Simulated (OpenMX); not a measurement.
**A series of single points on AlSn**

System: AlSn (2 atoms in the cell).
Method: Kohn-Sham DFT of a periodic cell, PBE, OpenMX 2013 PBE set, no spin polarisation (OpenMX 3.8.5).

The 7 runs differ only in the geometry, by an even scaling of the cell at fixed fractional positions. The structure derives from a Materials Project entry.

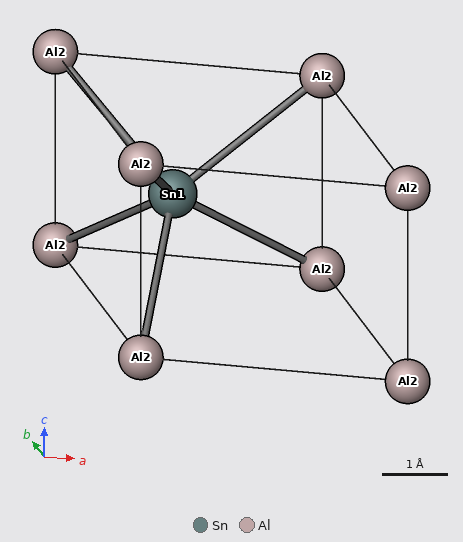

Figure 1. The structure of run 4 (ball-and-stick view of the cell of the calculation, seen at an oblique angle; atoms are numbered from 1 in the order of the input). An atom can appear more than once, as a periodic image.

### Input of run 4
```
System.CurrrentDirectory             ./
System.Name                          AlSn
DATA.PATH                            ./DFT_DATA13
level.of.stdout                      1
level.of.fileout                     0
Species.Number                       2
<Definition.of.Atomic.Species
  Sn  Sn7.0-s3p2d2           Sn_PBE13
  Al  Al7.0-s2p2d1           Al_PBE13
Definition.of.Atomic.Species>

Atoms.Number                         2
Atoms.SpeciesAndCoordinates.Unit     FRAC
<Atoms.SpeciesAndCoordinates
    1  Sn    0.3333333333    0.6666666667    0.5000000000   7.000  7.000
    2  Al    0.0000000000    0.0000000000    0.0000000000   1.500  1.500
Atoms.SpeciesAndCoordinates>

Atoms.UnitVectors.Unit               Ang
<Atoms.UnitVectors
     4.1981056157    0.0000000000    0.0000000000
    -2.0990528078    3.6356661109    0.0000000000
     0.0000000000    0.0000000000    3.3068470000
Atoms.UnitVectors>

scf.XcType                           GGA-PBE
scf.SpinPolarization                 off
scf.ElectronicTemperature            580.226
scf.energycutoff                     500.0
scf.maxIter                          100
scf.EigenvalueSolver                 band
scf.Kgrid                            7 7 9
scf.Mixing.Type                      rmm-diisk
scf.Init.Mixing.Weight               0.05
scf.Min.Mixing.Weight                0.001
scf.Max.Mixing.Weight                0.3
scf.Mixing.History                   25
scf.Mixing.StartPulay                8
scf.criterion                        1.0e-8
scf.stress.tensor                    on
MD.Type                              nomd
```

Command:
```bash
openmx AlSn.dat -nt 1 > AlSn.std
```

Run 5 has the same physical settings and fractional positions; its lattice vectors (Å) are:
```
   4.225908    0.000000    0.000000
  -2.112954    3.659744    0.000000
   0.000000    0.000000    3.328747
```

### Results, with one run withheld

| run | volume per atom (Å³) | free energy per atom, from the lowest run given (meV) |
| --- | --- | --- |
| 1 | 23.722 | 13.86 |
| 2 | 24.227 | 7.18 |
| 3 | 24.731 | 2.44 |
| 4 | 25.236 | 0.00 |
| 5 | 25.741 | ? |
| 6 | 26.245 | 3.63 |
| 7 | 26.750 | 9.38 |

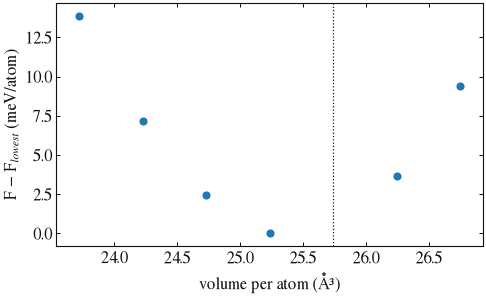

Figure 2. Free energy per atom of the runs given; the dotted line marks run 5.

Fit the runs given and predict run 5.

A cubic polynomial in V^(−2/3) (the Birch–Murnaghan form), fitted to the 6 runs given, misses them by at most 0.13 meV per atom. With x = V^(−2/3) − 0.11661 Å⁻², it reads F = 0.4544 + 1054.3 x + 5.1407e+05 x² − 1.9504e+07 x³ (meV per atom). At run 5 it gives 0.45 meV per atom, and the run itself gives 0.42. The fit has its minimum at 25.430 Å³ per atom, where V d²F/dV² gives 42.8 GPa. Cell shape and fractional positions are held, so this is the stiffness under even scaling; the relaxed bulk modulus wasn't computed.

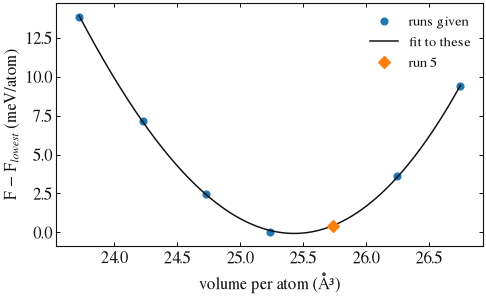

Figure 3. The fit and the withheld run.

### Some lines of the output (run 5)
```
[...]
  Cell_Volume =    347.414653952820 (Bohr^3)
        Total energy (Hartree) at MD = 1
   kloop=0
   kloop=1
   kloop=220
```

Notes: Points of doubt noted for this run: few d functions beyond semicore. With a small basis of atomic orbitals these values can differ much from converged plane-wave results.

Time and hardware: 7 timed runs behind this (PBE single point; inputs of 2 atoms) took 79 to 99 s of wall time each (median 89 s), on one thread of Arm Neoverse N1. The hosts were shared, so the times are rough.
